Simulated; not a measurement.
# C₅H₈F₂: a spread of methods and bases

Aim: run C₅H₈F₂ under a spread of inputs, and see what each costs and gives.

Program: an electronic-structure code, Gaussian basis. Level of theory: the settings change from run to run. These are calculated values, not measurements.

## Step 1: The molecule

The structure was relaxed beforehand with PBE0-D4 in a triple-zeta def2 set.

SMILES `F[C@H]1CCC[C@@H]1F`, 15 atoms, charge 0, spin multiplicity 1.

Atoms are counted from 1 here; the program's logs count them from 0.

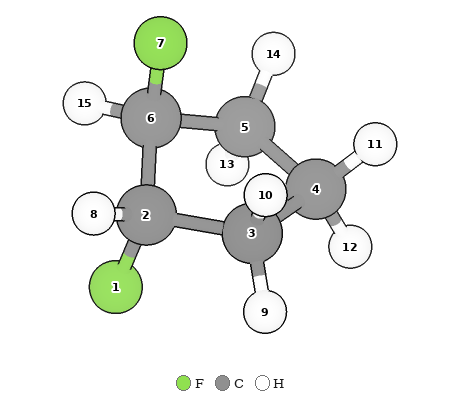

The structure; fluorine green, carbon grey, hydrogen white; atoms are numbered from 1 in the order of the file.

## Step 2: wB97X/def2-TZVP

Set apart from the defaults: a grid of angular degree 11, relativity set to scalar, the search for lower states set to off.

in.yaml reads:

```yaml
crystal:
  periodic: [false, false, false]
  atoms:
    - {symbol: F, position_ang: [-1.451842, -1.412943, 0.594437]}
    - {symbol: C, position_ang: [-0.282689, -0.760373, 0.970649]}
    - {symbol: C, position_ang: [0.801280, -1.005529, -0.057372]}
    - {symbol: C, position_ang: [0.535790, 0.010004, -1.186771]}
    - {symbol: C, position_ang: [-0.495755, 1.006539, -0.620870]}
    - {symbol: C, position_ang: [-0.549118, 0.732841, 0.867154]}
    - {symbol: F, position_ang: [0.500137, 1.382430, 1.508528]}
    - {symbol: H, position_ang: [-0.031824, -1.081084, 1.984015]}
    - {symbol: H, position_ang: [0.790078, -2.044615, -0.389040]}
    - {symbol: H, position_ang: [1.769046, -0.818986, 0.413081]}
    - {symbol: H, position_ang: [1.458313, 0.513892, -1.476876]}
    - {symbol: H, position_ang: [0.147905, -0.480684, -2.080011]}
    - {symbol: H, position_ang: [-1.486763, 0.819682, -1.040002]}
    - {symbol: H, position_ang: [-0.248015, 2.051505, -0.811913]}
    - {symbol: H, position_ang: [-1.478242, 1.036522, 1.354191]}
basis:
  gaussian: {orbitals: def2-TZVP, final_grid: {core_spheres: 5, valence_spheres: 4, degree: 11}}
hamiltonian: {xc: {name: wB97X}, pseudopotentials: {relativity: scalar}}
scf: {lower_state_search: off}
```

The run is started by

```sh
dft run in.yaml --threads 4 --pin off --events-out ev --progress --plain --max-ram 11315MiB
```

Output:

```text
Functional definition: wB97X
  name "wB97X"
  cite "Chai & Head-Gordon, J. Chem. Phys. 128, 084106 (2008) doi:10.1063/1.2834918"
  cite "Becke, J. Chem. Phys. 107, 8554 (1997) doi:10.1063/1.475007"
  parameter omega = 0.3/bohr
  parameter cx = 0.157706
  parameter cx1 = 0.726479
  parameter cx2 = 1.04760
  parameter cx3 = -5.70635
  parameter cx4 = 13.2794
  parameter css1 = -4.33879
  parameter css2 = 18.2308
  parameter css3 = -31.7430
  parameter css4 = 17.2901
  parameter cos1 = 2.37031
  parameter cos2 = -11.3995
  parameter cos3 = 6.58405
  parameter cos4 = -3.78132
  # The coefficients of nought are those of the uniform gas.
  exchange = spin_sum(e_x_unif_sr(omega)*poly(b97_u_x, 1 - cx, cx1, cx2, cx3, cx4)) + cx*exact_x_sr(omega)
      + exact_x_lr(omega)
  correlation = spin_sum(e_c_pw_same_spin*poly(b97_u_same, 1, css1, css2, css3, css4))
      + integral(e_c_pw_opposite_spin*poly(b97_u_opposite, 1, cos1, cos2, cos3, cos4))
these checks for a lower state are left out or cut short: stability, starts, cluster_reference, orbital_swaps, neighbouring_geometries, increment
1564 factors; their error is unknown
417 factors; integrals over basis functions are off by at most 4.8e-6 eV
mean field evaluation 1: about -10753.2050 eV, gradient 4.7e1 eV
mean field evaluation 2: about -10755.2715 eV, gradient 3.8e1 eV
mean field evaluation 4: about -10757.7828 eV, gradient 2.3e0 eV
mean field evaluation 8: about -10757.7988 eV, gradient 1.9e-1 eV
mean field evaluation 16: about -10757.7991 eV, gradient 1.7e-2 eV
mean field -10757.79906930 eV, -395.3418238987 hartree, gradient 3.9e-6 eV, S^2 0.000000; 0 other end points of the search recorded, 0 dependent functions left out
reference -10757.79905359 eV, -395.3418233212 hartree; 28, 28 occupied and 237, 237 virtual orbitals, 1564 factors
Total energy: -10757.79905359 eV, -395.3418233212 hartree
Relativity: scalar
Checks for a lower state left out: stability, starts, cluster_reference, orbital_swaps, neighbouring_geometries, increment
```

It took 4.6 s on 4 threads of Intel Xeon Platinum 8259CL at 2.50GHz, shared host; peak memory 0.95 GiB.

## Step 3: LC-wPBE/x2c-TZVPPall

Options: atoms shaken by 0.08 Å, a point charge of 2.00 e beside it, the search for lower states set to full.

in.yaml reads:

```yaml
crystal:
  periodic: [false, false, false]
  atoms:
    - {symbol: F, position_ang: [-1.471419, -1.391334, 0.511561]}
    - {symbol: C, position_ang: [-0.273061, -0.861364, 0.900826]}
    - {symbol: C, position_ang: [0.841220, -0.796393, 0.039609]}
    - {symbol: C, position_ang: [0.546332, -0.035375, -1.129093]}
    - {symbol: C, position_ang: [-0.500854, 1.064174, -0.797693]}
    - {symbol: C, position_ang: [-0.549017, 0.668105, 0.939837]}
    - {symbol: F, position_ang: [0.533806, 1.575979, 1.507302]}
    - {symbol: H, position_ang: [-0.027590, -1.004258, 2.136908]}
    - {symbol: H, position_ang: [0.816363, -2.028453, -0.410719]}
    - {symbol: H, position_ang: [1.672589, -0.793197, 0.423991]}
    - {symbol: H, position_ang: [1.506003, 0.503640, -1.374288]}
    - {symbol: H, position_ang: [0.075281, -0.545034, -2.142171]}
    - {symbol: H, position_ang: [-1.435678, 0.780240, -0.992594]}
    - {symbol: H, position_ang: [-0.243640, 1.903826, -0.927709]}
    - {symbol: H, position_ang: [-1.343624, 1.055112, 1.407422]}
basis:
  gaussian: {orbitals: x2c-TZVPPall, point_charges: [{charge: 2.00, position_ang: [6.225, -0.881, 0.472]}]}
hamiltonian: {xc: {name: LC-wPBE}}
scf: {lower_state_search: full}
```

The command is unchanged.

Output:

```text
Functional definition: LC-wPBE
  name "LC-wPBE"
  cite "Vydrov & Scuseria, J. Chem. Phys. 125, 234109 (2006) doi:10.1063/1.2409292"
  cite "Heyd & Scuseria, J. Chem. Phys. 120, 7274 (2004) doi:10.1063/1.1668634"
  cite "Ernzerhof & Perdew, J. Chem. Phys. 109, 3313 (1998) doi:10.1063/1.476928"
  cite "Perdew, Burke & Ernzerhof, Phys. Rev. Lett. 77, 3865 (1996) doi:10.1103/PhysRevLett.77.3865"
  parent pbe
  parameter omega = 0.4/bohr
  exchange = pbe_x_sr(omega) + exact_x_lr(omega)
  correlation = pbe_c
1684 factors; their error is unknown
516 factors; integrals over basis functions are off by at most 2.0e-5 eV
mean field evaluation 1: about -10742.8270 eV, gradient 5.4e1 eV
mean field evaluation 2: about -10745.2813 eV, gradient 4.4e1 eV
mean field evaluation 4: about -10748.8071 eV, gradient 3.7e0 eV
mean field evaluation 8: about -10748.8350 eV, gradient 6.5e-2 eV
mean field evaluation 16: about -10748.7753 eV, gradient 2.5e-4 eV
mean field -10748.77534282 eV, -395.0102080672 hartree, gradient 3.9e-5 eV, S^2 0.000000; 0 other end points of the search recorded, 0 dependent functions left out
reference -10748.77534283 eV, -395.0102080674 hartree; 28, 28 occupied and 301, 301 virtual orbitals, 1684 factors
Total energy: -10748.77534283 eV, -395.0102080674 hartree
Relativity: scalar
```

Run time: 6 s. Hardware: 4 threads of Intel Xeon Platinum 8259CL at 2.50GHz, shared host; peak memory 0.79 GiB.

## Step 4: HSE06/def2-SVP

Options: atoms shaken by 0.08 Å, D3(BJ) with three-body dispersion, relativity set to scalar.

in.yaml reads:

```yaml
crystal:
  periodic: [false, false, false]
  atoms:
    - {symbol: F, position_ang: [-1.445303, -1.190312, 0.543441]}
    - {symbol: C, position_ang: [-0.352128, -0.893463, 0.961872]}
    - {symbol: C, position_ang: [0.835291, -0.949619, -0.114124]}
    - {symbol: C, position_ang: [0.662746, -0.037618, -1.252308]}
    - {symbol: C, position_ang: [-0.557530, 1.042872, -0.701973]}
    - {symbol: C, position_ang: [-0.685487, 0.732311, 0.862101]}
    - {symbol: F, position_ang: [0.596307, 1.335188, 1.552249]}
    - {symbol: H, position_ang: [0.070516, -0.937207, 2.020993]}
    - {symbol: H, position_ang: [0.819109, -2.010846, -0.463612]}
    - {symbol: H, position_ang: [1.719238, -0.862810, 0.447222]}
    - {symbol: H, position_ang: [1.495901, 0.465977, -1.563150]}
    - {symbol: H, position_ang: [0.130242, -0.393057, -2.032474]}
    - {symbol: H, position_ang: [-1.420916, 0.920628, -0.748080]}
    - {symbol: H, position_ang: [-0.200136, 1.855208, -0.696398]}
    - {symbol: H, position_ang: [-1.383440, 1.110473, 1.488834]}
basis:
  gaussian: {orbitals: def2-SVP}
hamiltonian: {xc: {name: HSE06}, dispersion: d3bjatm, pseudopotentials: {relativity: scalar}}
output: {forces: true}
```

Same command.

Output:

```text
Functional definition: HSE06
  name "HSE06"
  cite "Heyd, Scuseria & Ernzerhof, J. Chem. Phys. 118, 8207 (2003) doi:10.1063/1.1564060"
  cite "Krukau, Vydrov, Izmaylov & Scuseria, J. Chem. Phys. 125, 224106 (2006) doi:10.1063/1.2404663"
  cite "Heyd & Scuseria, J. Chem. Phys. 120, 7274 (2004) doi:10.1063/1.1668634"
  cite "Ernzerhof & Perdew, J. Chem. Phys. 109, 3313 (1998) doi:10.1063/1.476928"
  cite "Perdew, Burke & Ernzerhof, Phys. Rev. Lett. 77, 3865 (1996) doi:10.1103/PhysRevLett.77.3865"
  parent pbe
  parameter a = 0.25
  parameter omega = 0.11/bohr
  # The whole range is PBE's own exchange, as in plane waves. The composition of these papers is wPBEh.
  exchange = pbe_x - a*pbe_x_sr(omega) + a*exact_x_sr(omega)
  correlation = pbe_c
1392 factors; integrals over basis functions are off by at most 1.3e-3 eV
116 factors; integrals over basis functions are off by at most 2.0e-7 eV
mean field evaluation 1: about -10721.2315 eV, gradient 5.5e1 eV
mean field evaluation 2: about -10719.5507 eV, gradient 6.1e1 eV
mean field evaluation 4: about -10728.3893 eV, gradient 3.4e0 eV
mean field evaluation 8: about -10728.8355 eV, gradient 5.8e-1 eV
mean field evaluation 16: about -10728.8362 eV, gradient 1.9e-4 eV
mean field -10728.83621163 eV, -394.2774585110 hartree, gradient 1.6e-5 eV, S^2 0.000000; 0 other end points of the search recorded, 0 dependent functions left out
the calculation of the forces begins
reference -10728.83624380 eV, -394.2774596933 hartree; 28, 28 occupied and 110, 110 virtual orbitals, 1392 factors
Total energy: -10729.03880851 eV, -394.2849038091 hartree
Relativity: scalar
Atom 0 at    -1.445303    -1.190312     0.543441 Å, force    -8.948011    -6.231922    -2.645634 eV/Å
Atom 1 at    -0.352128    -0.893463     0.961872 Å, force     8.826371     9.338357     1.311186 eV/Å
Atom 2 at     0.835291    -0.949619    -0.114124 Å, force    -2.316310    -3.403588     1.244895 eV/Å
Atom 3 at     0.662746    -0.037618    -1.252308 Å, force    -4.754556     2.561502     3.941749 eV/Å
Atom 4 at    -0.557530     1.042872    -0.701973 Å, force    11.278245   -10.966421     5.327553 eV/Å
Atom 5 at    -0.685487     0.732311     0.862101 Å, force     9.938277    -1.237995    -1.260537 eV/Å
Atom 6 at     0.596307     1.335188     1.552249 Å, force    -2.284401    -0.725272    -1.328574 eV/Å
Atom 7 at     0.070516    -0.937207     2.020993 Å, force    -1.229064    -1.448251    -0.736228 eV/Å
Atom 8 at     0.819109    -2.010846    -0.463612 Å, force     0.228069     0.224035     0.047741 eV/Å
Atom 9 at     1.719238    -0.862810     0.447222 Å, force     1.639857     0.551476     0.763664 eV/Å
Atom 10 at     1.495901     0.465977    -1.563150 Å, force     2.481635     1.739899    -0.785408 eV/Å
Atom 11 at     0.130242    -0.393057    -2.032474 Å, force    -1.296836    -2.139220    -3.213359 eV/Å
Atom 12 at    -1.420916     0.920628    -0.748080 Å, force   -14.904901    -2.101850    -3.791605 eV/Å
Atom 13 at    -0.200136     1.855208    -0.696398 Å, force     4.625214    12.669584    -0.644973 eV/Å
Atom 14 at    -1.383440     1.110473     1.488834 Å, force    -3.283589     1.169667     1.769531 eV/Å
Dipole moment:    -0.186741    -0.223561    -0.205058 e Å
```

Wall time 3.4 s (4 threads of Intel Xeon Platinum 8259CL at 2.50GHz, shared host); peak memory 0.4 GiB.

Largest force 16.609 eV/Å, dipole 1.71 D.

## Step 5: SVWN5/6-31++G**

Set apart from the defaults: charge +1, multiplicity 2, a point charge of 2.00 e beside it.

in.yaml reads:

```yaml
crystal:
  periodic: [false, false, false]
  atoms:
    - {symbol: F, position_ang: [-1.451842, -1.412943, 0.594437]}
    - {symbol: C, position_ang: [-0.282689, -0.760373, 0.970649]}
    - {symbol: C, position_ang: [0.801280, -1.005529, -0.057372]}
    - {symbol: C, position_ang: [0.535790, 0.010004, -1.186771]}
    - {symbol: C, position_ang: [-0.495755, 1.006539, -0.620870]}
    - {symbol: C, position_ang: [-0.549118, 0.732841, 0.867154]}
    - {symbol: F, position_ang: [0.500137, 1.382430, 1.508528]}
    - {symbol: H, position_ang: [-0.031824, -1.081084, 1.984015]}
    - {symbol: H, position_ang: [0.790078, -2.044615, -0.389040]}
    - {symbol: H, position_ang: [1.769046, -0.818986, 0.413081]}
    - {symbol: H, position_ang: [1.458313, 0.513892, -1.476876]}
    - {symbol: H, position_ang: [0.147905, -0.480684, -2.080011]}
    - {symbol: H, position_ang: [-1.486763, 0.819682, -1.040002]}
    - {symbol: H, position_ang: [-0.248015, 2.051505, -0.811913]}
    - {symbol: H, position_ang: [-1.478242, 1.036522, 1.354191]}
basis:
  gaussian: {orbitals: "6-31++G**", point_charges: [{charge: 2.00, position_ang: [4.282, -0.070, 0.757]}]}
total_charge: 1
magnetization: {spin_polarized: true, initial_magnetization: 1}
hamiltonian: {xc: {name: SVWN5}}
```

The command is unchanged.

Output:

```text
Functional definition: SVWN5
  name "SVWN5"
  cite "Dirac, Proc. Camb. Phil. Soc. 26, 376 (1930) doi:10.1017/S0305004100016108"
  cite "Slater, Phys. Rev. 81, 385 (1951) doi:10.1103/PhysRev.81.385"
  cite "Vosko, Wilk & Nusair, Can. J. Phys. 58, 1200 (1980) doi:10.1139/p80-159"
  exchange = slater_x
  correlation = vwn5_c
1766 factors; their error is unknown
mean field evaluation 1: about -10617.6655 eV, gradient 8.1e1 eV
mean field evaluation 2: about -10479.4512 eV, gradient 1.7e2 eV
mean field evaluation 4: about -10619.9401 eV, gradient 6.1e1 eV
mean field evaluation 8: about -10650.3576 eV, gradient 3.8e0 eV
mean field evaluation 16: about -10650.4314 eV, gradient 1.6e-1 eV
mean field evaluation 32: about -10650.3157 eV, gradient 1.1e-4 eV
mean field evaluation 64: about -10646.1316 eV, gradient 1.5e1 eV
mean field evaluation 96: about -10649.1357 eV, gradient 2.8e0 eV
mean field evaluation 128: about -10650.2046 eV, gradient 1.8e0 eV
mean field -10650.31568150 eV, -391.3918822519 hartree, gradient 5.7e-6 eV, S^2 0.797706; 10 other end points of the search recorded, 0 dependent functions left out
reference -10650.31578336 eV, -391.3918859951 hartree; 28, 27 occupied and 153, 154 virtual orbitals, 1766 factors
Total energy: -10650.31578336 eV, -391.3918859951 hartree
```

It took 11 s on 4 threads of Intel Xeon Platinum 8259CL at 2.50GHz, shared host; peak memory 0.45 GiB.

⟨S²⟩ 0.798.

(Continued in part 2 of 2.)
